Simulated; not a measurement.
# F interstitial in LiF: how the atoms around it move

An F interstitial in LiF, a crystal with space group Fm3̄m: charge state −1, in a supercell of 55 atoms. The atoms were relaxed with PBEsol.

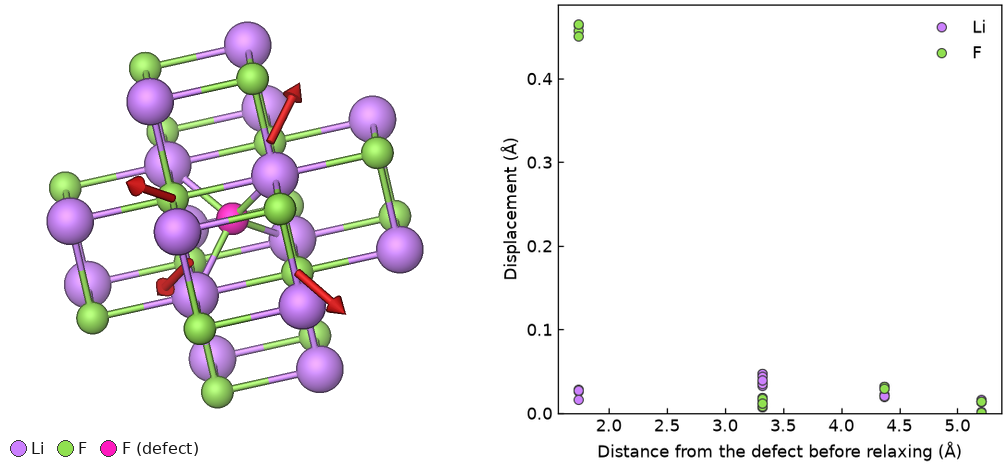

Left: the surroundings of the defect before relaxing, with arrows 3 times as long as the displacements. Right: how far each other atom moves.

The nearest neighbours of the F atom are four F and four Li. Their distance from it grows from 1.73 to 1.97 Å on average. They don't all do so alike: afterwards they lie between 1.75 and 2.20 Å away. The largest displacement of another atom is 0.47 Å; beyond 4.2 Å, half the shortest distance between a defect and its periodic image, no atom moves by more than 0.04 Å.

The run (relaxation of atoms, PBEsol, Li27F28, 55 atoms, charge -1, k-mesh 1×1×1, cutoff 420 eV) took 20 s on 4 threads of AMD EPYC 7R13 (Zen 3), shared host.
